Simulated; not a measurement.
# Kohn anomalies in CaSi2 (P-3m1), part 2 of 2

Wanted: frequencies of CaSi2 (P-3m1) solved wavevector by wavevector at several smearings. The first relaxation steps of the session are not shown, so no cell shown is the starting entry, unless a step says so.

DFT PBEsol, scalar-relativistic, plane waves, PAW.

So far. Step 2 (Tight relaxation): The largest force is now 7.9e-4 eV/Å and the largest stress component 0.0071 GPa, small enough for phonons. Step 4 (Phonons along a line: Fermi–Dirac smearing of 0.25 eV): Against step 3 (now smearing width 0.25 eV), the free energy moves by -20.3 meV an atom. The relaxed cell has a = 3.876, c = 4.793 Å (conventional setting).

### 5. Wavevectors along a line: Fermi–Dirac smearing of 0.04 eV (continued)

Each wavevector solved by linear response. The frequency by |q| along the line; 7 of 9 lines:

| \|q\| along the line (Å⁻¹) | mode 1 (cm⁻¹) | mode 2 (cm⁻¹) | mode 3 (cm⁻¹) | mode 4 (cm⁻¹) | mode 5 (cm⁻¹) | mode 6 (cm⁻¹) | mode 7 (cm⁻¹) |
| --- | --- | --- | --- | --- | --- | --- | --- |
| 0.000 | 0 | 0 | 0 | 187 | 187 | 219 | 294 |
| 0.156 | 32.0 | 33.2 | 62.6 | 184 | 187 | 216 | 298 |
| 0.312 | 63.0 | 68.2 | 121 | 180 | 186 | 211 | 301 |
| 0.468 | 91.0 | 96.4 | 158 | 182 | 183 | 207 | 310 |
| 0.624 | 116 | 119 | 145 | 177 | 194 | 216 | 325 |
| 0.780 | 130 | 137 | 140 | 167 | 184 | 237 | 351 |
| 0.936 | 124 | 150 | 154 | 157 | 171 | 244 | 375 |

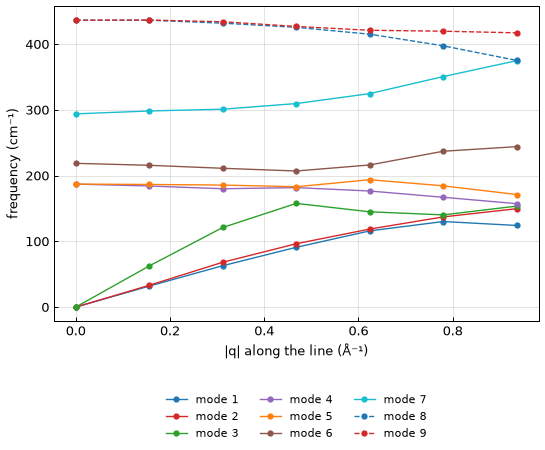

Frequency against |q| along the line.

Against step 3 (now smearing width 0.04 eV), the free energy moves by +2.8 meV an atom.

### 6. Phonons along a line: Methfessel–Paxton smearing of 0.2 eV

The smearing blurs the Fermi surface that screens the phonons; a Methfessel–Paxton width blurs it less than a thermal one.

Contents of input.yaml:

```yaml
crystal:
  lattice:
    - [3.8759938627, 0.0, 0.0]
    - [-1.9379969313, 3.35670915, 0.0]
    - [0.0, 0.0, 4.7926089895]
  atoms:
    - { symbol: Ca, position: [0.0, 0.0, 0.0] }
    - { symbol: Si, position: [0.3333333333, 0.6666666667, 0.4149587504] }
    - { symbol: Si, position: [0.6666666667, 0.3333333333, 0.5850412496] }
kpoints:
  mp_grid: { grid: [12, 12, 9] }
hamiltonian:
  xc: pbesol
scf:
  occupations: { method: methfessel_paxton, width: 0.2 }
output:
  eigenvalues: true
phonons:
  method: dfpt
  qpoints:
    - [0, 0, 0]
    - [0.083333333, 0.0, 0.0]
    - [0.166666667, 0.0, 0.0]
    - [0.25, 0.0, 0.0]
    - [0.333333333, 0.0, 0.0]
    - [0.416666667, 0.0, 0.0]
    - [0.5, 0.0, 0.0]
```

On the command line:

```console
$ dft run input.yaml --threads 4 --pin off --max-ram 8192MiB --backend cpu --events-out ev --progress --plain --runs-dir out
```

Numbers of over 12 decimals in the logs are rounded to 6 here.

Log:

```text
[...]
Crystal: 3 atoms, lattice volume = 62.355 Å³
Basis set: ecut = 420 eV, 1241 PW (Γ), exchange–correlation on 54×54×72 points (8 copies of the dense FFT grid, shifted against one another)
Bands: 13, of which v1, the nominal top of the filled ones, is band 9 counted from 1 (8 counted from 0)
Symmetry: 12 space group operations
k-points: 143 of 1296
[...]
SCF iter   1: F=—  HF=-3037.952961 eV  |F-HF|=—  |Δ(HF+E_count)|=         —  Δρ=4.97e-3  dr2=2.37e-2  ethr=1.77e-3  ⟨swp⟩=6.7  Hψ=12646  notcnv=0
[...]
SCF iter   9: F=-3037.945869 eV  HF=-3037.945869 eV  |F-HF|=0.00e0  |Δ(HF+E_count)|=  9.09e-13  S|Δr|=    0.00e0  Δρ=7.08e-8  dr2=2.12e-12  ethr=1.00e-12  ⟨swp⟩=6.0  Hψ=8107  notcnv=0
[...]
SCF 1 converged in 9 iterations: F = -3037.945869 eV  dr2 = 2.12e-12
[...]
SCF converged after 9 iterations
Stability not checked: this state was not tested for a lower state beside it, because cold or Methfessel-Paxton smearing, or corrected tetrahedra, fill the levels in a way that the test cannot read (fill_not_monotonic; see scf.lower_state_search)
Free energy (F): -3037.945869 eV
[...]
Internal energy: -3037.946759 eV  (E = F + TS)
E sigma→0 (E₀):  -3037.946091 eV
Entropy (-TS):   0.000890 eV (0.297 meV/atom)
Fermi energy:    8.256345 eV
[...]
--- Band table (eV; the first three rows and the last of 143) ---
  k-point 0: bands = [... 5 lower, 4.2844, 6.3184, 6.5558, 6.5558, 9.3905, 10.2515, 10.2515, 11.5668]
  k-point 1: bands = [... 5 lower, 3.8697, 6.5895, 6.5895, 6.8273, 9.4219, 9.9898, 9.9898, 11.6633]
  k-point 2: bands = [... 5 lower, 3.1662, 6.6812, 6.6812, 7.8143, 9.5068, 9.5665, 9.5665, 11.2731]
  k-point 142: bands = [... 5 lower, -0.0744, 3.2938, 5.6710, 5.6710, 9.0739, 11.4471, 11.4471, 12.5052]
[...]
ASR residual: 5.970e-5 → 0.000e0 eV/Å²; symmetrization residual: 3.369e-6 eV/Å²
  ASR residual per site (eV/Å²): 5.97e-5 2.14e-5 2.14e-5
  Γ frequencies (cm⁻¹): 0.00 0.00 0.00 187.18 187.18 218.79 297.25 438.20 438.20
[...]
--- Phonons (arbitrary-q DFPT): 7 explicit q-points ---
[...]
```

Elapsed: 5.3 min, on 4 threads of Arm Neoverse V2, shared host; peak memory 2.5 GiB.

Each wavevector solved by linear response. Frequency against |q| along the line; 7 of 9 lines:

| \|q\| along the line (Å⁻¹) | mode 1 (cm⁻¹) | mode 2 (cm⁻¹) | mode 3 (cm⁻¹) | mode 4 (cm⁻¹) | mode 5 (cm⁻¹) | mode 6 (cm⁻¹) | mode 7 (cm⁻¹) |
| --- | --- | --- | --- | --- | --- | --- | --- |
| 0.000 | 0 | 0 | 0 | 187 | 187 | 219 | 297 |
| 0.156 | 32.0 | 33.3 | 62.8 | 184 | 187 | 216 | 299 |
| 0.312 | 63.0 | 68.3 | 121 | 180 | 186 | 211 | 302 |
| 0.468 | 91.1 | 96.5 | 158 | 182 | 183 | 207 | 310 |
| 0.624 | 116 | 119 | 145 | 177 | 194 | 217 | 325 |
| 0.780 | 130 | 137 | 140 | 167 | 184 | 237 | 351 |
| 0.936 | 124 | 150 | 154 | 158 | 173 | 244 | 376 |

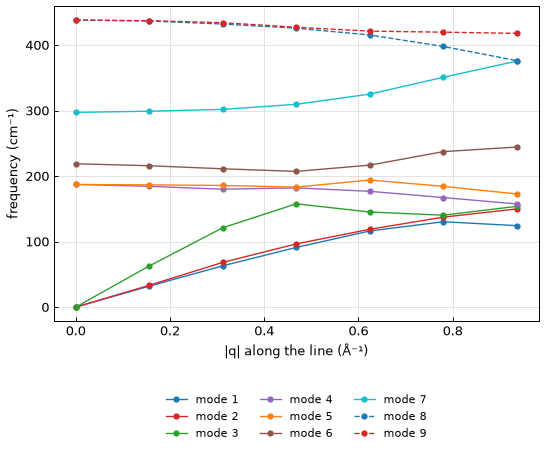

Frequency against |q| along the line.

Against step 3 (now occupations Methfessel-Paxton and smearing width 0.2 eV), the free energy moves by +3.4 meV an atom.

### 7. The lowest branch at each setting

The lowest frequency by |q| along the line:

| \|q\| along the line (Å⁻¹) | fermi dirac 0.1 eV, k 12x12x9 (cm⁻¹) | fermi dirac 0.25 eV, k 12x12x9 (cm⁻¹) | fermi dirac 0.04 eV, k 12x12x9 (cm⁻¹) | methfessel paxton 0.2 eV, k 12x12x9 (cm⁻¹) |
| --- | --- | --- | --- | --- |
| 0.000 | 0 | 0 | 0 | 0 |
| 0.156 | 31.7 | 30.8 | 32.0 | 32.0 |
| 0.312 | 62.5 | 60.8 | 63.0 | 63.0 |
| 0.468 | 90.8 | 88.9 | 91.0 | 91.1 |
| 0.624 | 116 | 115 | 116 | 116 |
| 0.780 | 130 | 127 | 130 | 130 |
| 0.936 | 124 | 120 | 124 | 124 |

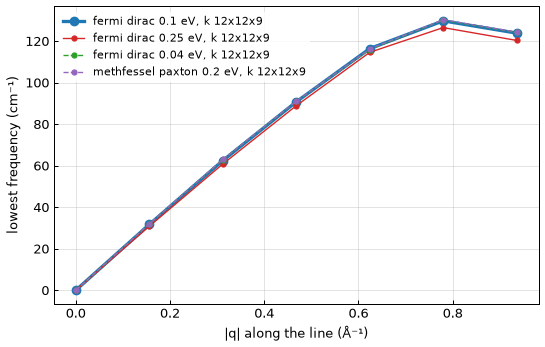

Lowest frequency against |q| along the line.

### 8. Outcome

- phonon run of the rows without a label of their own: PBEsol, k 12×12×9
- lowest branch at the last solved point, Fermi–Dirac 0.1 eV: 124 cm⁻¹ at |q| = 0.936 Å⁻¹
- lowest branch at the last solved point, Fermi–Dirac 0.25 eV: 120 cm⁻¹ at |q| = 0.936 Å⁻¹
- lowest branch at the last solved point, Fermi–Dirac 0.04 eV: 124 cm⁻¹ at |q| = 0.936 Å⁻¹
- lowest branch at the last solved point, Methfessel–Paxton 0.2 eV: 124 cm⁻¹ at |q| = 0.936 Å⁻¹

In words: No branch softens by more than 4 % of the top frequency as the smearing narrows, so no anomaly that hangs on the smearing shows at these points. The line holds 7 wavevectors, so a narrow dip between them would be missed. Between Fermi–Dirac 0.25 eV and Fermi–Dirac 0.04 eV the largest change, with modes counted by rank of frequency, is in mode 7 at |q| = 0.156 Å⁻¹, from 288 to 298 cm⁻¹. Where branches cross, a count by rank can hide a softening. At the narrowest width the k mesh may not resolve the Fermi surface, so part of the change can be mesh noise.

[Logs are printed without paths, hosts, clocks, repeated set-up lines and the standing remarks that a program may print on its own settings, such as how far it seeks lower states.]

[Hosts, paths, dates, database ids (printed as entryN), source tags and the programs' standing remarks are cut or masked in the printed files.]
